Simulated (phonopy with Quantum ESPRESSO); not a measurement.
# Vibrational modes of CaC₂

CaC₂, tetragonal, space group I4/mmm (No. 139), a = 3.759 Å and c = 6.276 Å. Drawn is one of the zone-centre modes. The arrows give direction and relative size of each atom's displacement. Modes computed with LDA in Quantum ESPRESSO and phonopy from the forces in 1 × 1 × 1 supercells with displaced atoms (8 × 8 × 8 k-points for the unit cell).

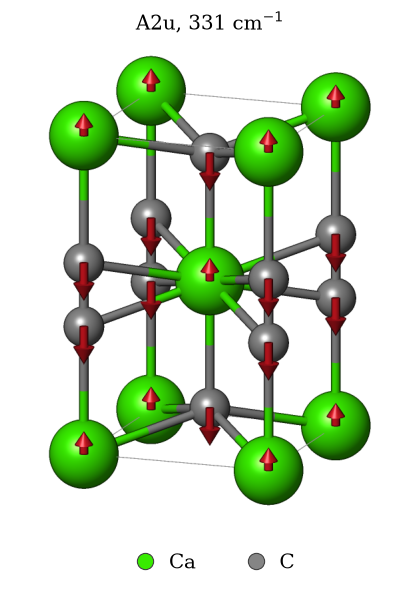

The A2u mode at 331 cm⁻¹: C has 63 % of the kinetic energy.

The structure is taken as given: this run doesn't tell whether it is the form that the compound takes at room conditions.

Run time: 68 s on 2 threads of AMD EPYC 7R43 (Zen 3), shared host (Quantum ESPRESSO, forces on displaced supercells, LDA, CaC2, 3 atoms, k-mesh 8×8×8, supercell 1×1×1).

[This study's Quantum ESPRESSO runs used version 7.5.]
